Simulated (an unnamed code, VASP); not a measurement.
# Cross-check of BiTeBr between VASP and the unnamed code

One calculation is typed for both programs; each brings its own data sets and cutoff. How far apart do they land?

Calculated with the unnamed code; plane waves, with VASP 6.6.1 beside it; zone-centre phonons at PBEsol with D3(BJ).

### Step 1. The starting structure

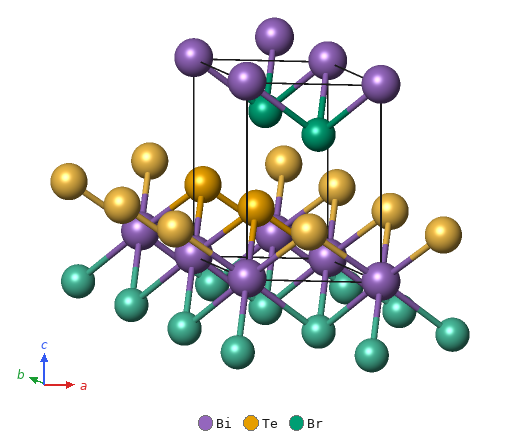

The cell as given, slightly off an axis (bismuth purple, tellurium orange, bromine teal). 1×2×1 cells are drawn. Some periodic images of atoms are drawn too.

### Step 2. The unnamed code: zone-centre phonons, PBEsol with D3(BJ)

The unnamed code runs on its default PAW (the set named soft_2) files.

Second derivatives magnify differences that forces hide, and they need a tight electronic threshold.

Input file input.yaml:

```yaml
crystal:
  lattice:
    - [4.2015126967, 0.0, 0.0]
    - [-2.1007563484, 3.6386167297, 0.0]
    - [0.0, 0.0, 6.2467915766]
  atoms:
    - { symbol: Bi, position: [0.0, 0.0, 0.0069424943] }
    - { symbol: Te, position: [0.3333333333, 0.6666666667, 0.2871186915] }
    - { symbol: Br, position: [0.6666666667, 0.3333333333, 0.7059388142] }
hamiltonian:
  xc: pbesol
  pseudopotentials: { kind: paw }
  dispersion: d3bj
kpoints:
  mp_grid: { grid: [6, 6, 4] }
scf:
  occupations: { method: gaussian, width: 0.03 }
phonons:
  method: dfpt
  qpoints: [[0, 0, 0]]
```

Run with:

```sh
> dft run input.yaml --threads 4 --pin off --max-ram 9216MiB --backend cpu --events-out ev --progress --plain --runs-dir out
```

Numbers of over 12 decimals in the logs are rounded to 6 here.

The program printed:

```text
Engine: dft, x86_64-unknown-linux-gnu
Pseudopotentials: kind: paw
Pseudopotential: Bi, paw, valence charge 15, recommended cutoff 420 eV (normal), Bi.paw
Pseudopotential: Te, paw, valence charge 16, recommended cutoff 420 eV (normal), Te.paw
Pseudopotential: Br, paw, valence charge 7, recommended cutoff 420 eV (normal), Br.paw
Functional definition: PBEsol
  exchange = pbesol_x
  correlation = pbesol_c
Crystal: 3 atoms, lattice volume = 95.499 Å³
Basis set: ecut = 420 eV, 1851 PW (Γ), exchange–correlation on 60×60×90 points (8 copies of the dense FFT grid, shifted against one another)
Bands: 23, of which v1, the nominal top of the filled ones, is band 19 counted from 1 (18 counted from 0)
Symmetry: 6 space group operations
k-points: 47 of 144 (irreducible under 2 space group operations, time reversal used)
Non-local potential: Bi, projectors of the file, l = 0: 2, l = 1: 2, l = 2: 2, l = 3: 2
Non-local potential: Te, projectors of the file, l = 0: 2, l = 1: 2, l = 2: 2, l = 3: 2
Non-local potential: Br, projectors of the file, l = 0: 2, l = 1: 2, l = 2: 2
PAW form: soft (Blöchl's): semilocal exchange-correlation on the pseudo side does not see the compensation charge
PAW frozen core: Bi, regenerated for the run's functional, and the local potential with it (the file was generated under x = pbe(κ = 0.804, μ = 0.219515), c = pbe(β = 0.066725))
PAW frozen core: Te, regenerated for the run's functional, and the local potential with it (the file was generated under x = pbe(κ = 0.804, μ = 0.219515), c = pbe(β = 0.066725))
PAW frozen core: Br, regenerated for the run's functional, and the local potential with it (the file was generated under x = pbe(κ = 0.804, μ = 0.219515), c = pbe(β = 0.066725))
PAW one-centre angular grid: Bi, 590 points (default); XC on 64 Gauss nodes
PAW one-centre angular grid: Te, 590 points (default); XC on 64 Gauss nodes
PAW one-centre angular grid: Br, 110 points (default); XC on 64 Gauss nodes
Initial density: superposition of atomic densities (neutral atoms: chi_scale 0, normalization atom), corrected by the library's trained network
Initial wavefunctions: pseudopotential atomic-orbital guess
Functional: x = pbesol(κ = 0.804, μ = 0.123457), c = pbesol(β = 0.046)
SCF iter   1: F=—  HF=-21882.459571 eV  |F-HF|=—  |Δ(HF+E_count)|=         —  Δρ=2.01e-3  dr2=6.44e-3  ethr=1.77e-3  ⟨swp⟩=7.4  Hψ=5589  notcnv=0
preconditioner: auto → Resta (q_TF=auto, 2.340 Å⁻¹)  ε∞=4.2  [insulator: Δε(μ)=0.905 eV  Ē_g=8.992 eV  σ=0.030 eV  W_gap=1.00  n_scr=22 (ndim 8)  ℏωp=16.1 eV  f_vac=0.024  D(μ)=0.00/eV (n_scr^D=0)  ε∞_Penn≈4.2]
SCF iter   2: F=—  HF=-21882.456122 eV  |F-HF|=—  |Δ(HF+E_count)|=   3.45e-3  Δρ=1.10e-3  dr2=1.14e-3  ethr=1.69e-5  ⟨swp⟩=2.0  Hψ=2294  notcnv=0
SCF iter   3: F=—  HF=-21882.456095 eV  |F-HF|=—  |Δ(HF+E_count)|=   2.77e-5  Δρ=3.35e-4  dr2=1.20e-4  ethr=3.01e-6  ⟨swp⟩=2.0  Hψ=1739  notcnv=0
SCF iter   4: F=—  HF=-21882.456116 eV  |F-HF|=—  |Δ(HF+E_count)|=   2.18e-5  Δρ=1.34e-4  dr2=2.25e-5  ethr=3.17e-7  ⟨swp⟩=2.4  Hψ=1658  notcnv=0
SCF iter   5: F=—  HF=-21882.456128 eV  |F-HF|=—  |Δ(HF+E_count)|=   1.15e-5  Δρ=2.64e-5  dr2=8.32e-7  ethr=5.93e-8  ⟨swp⟩=3.0  Hψ=1974  notcnv=0
SCF iter   6: F=—  HF=-21882.456131 eV  |F-HF|=—  |Δ(HF+E_count)|=   3.05e-6  Δρ=1.15e-5  dr2=2.48e-7  ethr=2.19e-9  ⟨swp⟩=2.0  Hψ=1974  notcnv=0
SCF iter   7: F=—  HF=-21882.456131 eV  |F-HF|=—  |Δ(HF+E_count)|=   6.45e-8  Δρ=2.84e-6  dr2=1.16e-8  ethr=6.53e-10  ⟨swp⟩=2.0  Hψ=1504  notcnv=0
SCF iter   8: F=—  HF=-21882.456131 eV  |F-HF|=—  |Δ(HF+E_count)|=   1.76e-8  Δρ=7.60e-7  dr2=7.07e-10  ethr=3.05e-11  ⟨swp⟩=2.8  Hψ=1809  notcnv=0
SCF iter   9: F=—  HF=-21882.456131 eV  |F-HF|=—  |Δ(HF+E_count)|=  8.59e-10  Δρ=2.37e-7  dr2=7.40e-11  ethr=1.86e-12  ⟨swp⟩=2.0  Hψ=1974  notcnv=0
SCF iter  10: F=-21882.456131 eV  HF=-21882.456131 eV  |F-HF|=1.46e-11  |Δ(HF+E_count)|=  7.28e-12  Δρ=6.37e-8  dr2=4.89e-12  ethr=1.00e-12  ⟨swp⟩=7.0  Hψ=5825  notcnv=0
SCF 1 converged in 10 iterations: F = -21882.456131 eV  dr2 = 4.89e-12
  greatest PAW one-centre occupation: 0.998 electrons in one spin orbital (limit 2), on the Te atom at site 1 (counted from 0), in its partial waves of l = 2
DFPT response loops at Γ: preconditioner auto → Resta (q_TF=auto, 2.340 Å⁻¹)  ε∞=8.1 (no band partly filled); β = 1.00, the filter's whole step (`scf.mixing.beta` (0.50) is not read by the response loops at its default; to damp them type it under 1.00, their step now; it binds the ground state too); Broyden in place of MSR1
SCF converged after 10 iterations
Free energy (F): -21882.456131 eV
Harris-Foulkes:  -21882.456131 eV  (|F-HF|=1.46e-11)
Internal energy: -21882.456131 eV  (E = F + TS)
E sigma→0 (E₀):  -21882.456131 eV
Fermi energy:    8.109695 eV
--- Per-component energies (eV) ---
  E_band       = -403.843723
  E_kinetic    = 616.575818
  E_local      = -3360.561801  (includes V_loc(G=0)·N_el)
  E_nonlocal   = 326.321312
  E_hartree    = 1522.762522
  E_xc         = -536.041855
  E_vxc        = -353.127005  (∫ρ·V_xc dr)
  E_paw        = -17296.517796  (= ΣΔE_a)
  E_vpaw       = -678.576422  (= ΣTr[D̂ρ^β])
  E_aug_tail   = -0.000660  (compensation charges beyond the density's cutoff)
  E_ewald      = -3154.455122
  E_disp       = -1.095387  (pairwise vdW)
  E_core_change = 0.556838  (= ΣΔE_core)
  E_smearing   = -0.000000  (= −TS)
  E_closure    = -0.000000  (closes the sum)
  Σ components = -21882.456131   (vs F -21882.456131, Δ=0.00e0)
--- Band table (eV; the first three rows and the last of 47) ---
  k-point 0: bands = [... 15 lower, 5.3143, 6.4411, 6.6889, 6.6889, 9.2333, 9.8923, 9.8923, 13.9017]
  k-point 1: bands = [... 15 lower, 5.2914, 6.7965, 6.7965, 7.0571, 8.9732, 9.6692, 9.6692, 13.4187]
  k-point 2: bands = [... 15 lower, 5.2705, 6.9129, 6.9129, 7.6493, 8.5701, 9.4485, 9.4485, 13.0259]
  k-point 46: bands = [... 15 lower, 4.2724, 5.1306, 6.1153, 6.8616, 9.6756, 10.5210, 11.0648, 12.4758]
--- Phonons (Γ-DFPT): 6 representative perturbations + reference, on 47 of 144 k-points (Σ response iterations 19) ---
  k mesh reduced under 2 symmetry operations, with k and −k counted as one. Each operation leaves every solved perturbation unchanged. A smaller set is not used because it would not reduce the number of displacements times k-points to solve
  ASR residual: 6.411e-5 → 0.000e0 eV/Å²; symmetrization residual: 2.873e-5 eV/Å²
  pairwise dispersion correction: d3bj (s6 = 1.0, s8 = 2.9491, a1 = 0.4466, a2_bohr = 6.1742), with the weights of each atom's references fixed at the reference crystal's, and the forces and stress that the weights' published response gives there kept as a pressure on the atom's counted neighbours (hamiltonian.dispersion)
  ASR residual per site (eV/Å²): 6.41e-5 4.79e-5 7.90e-6
  Γ frequencies (cm⁻¹): 0.00 0.00 0.00 80.39 80.39 114.76 119.70 119.70 164.48
  non-analytic LO–TO correction: not included (Born effective charges unavailable; polar crystals: no LO–TO splitting at Γ)
--- Phonons (arbitrary-q DFPT): 1 explicit q-point ---
  q = [0, 0, 0] (of the zone-centre solve; hermiticity 5.99e-6, symmetrization 1.35e-6): -0.00 0.00 0.00 80.39 80.39 114.76 119.70 119.70 164.48
  sum rule: each row above includes the acoustic sum rule's correction from the zone centre's row sums; it moved no ω² by more than (0.32 cm⁻¹)²
```

Wall time 7.3 s (4 threads of AMD EPYC 9R45 (Zen 5), shared host); peak memory 0.8 GiB.

(Part 1 of 2 ends here.)

[Lines on the potential files, build, host, timing and source positions are cut from VASP's logs without a mark.]

[Logs are printed without paths, hosts, clocks, repeated set-up lines and the standing remarks that a program may print on its own settings, such as how far it seeks lower states.]

[Hosts, paths, dates, database ids (printed as entryN), source tags and the programs' standing remarks are cut or masked in the printed files.]
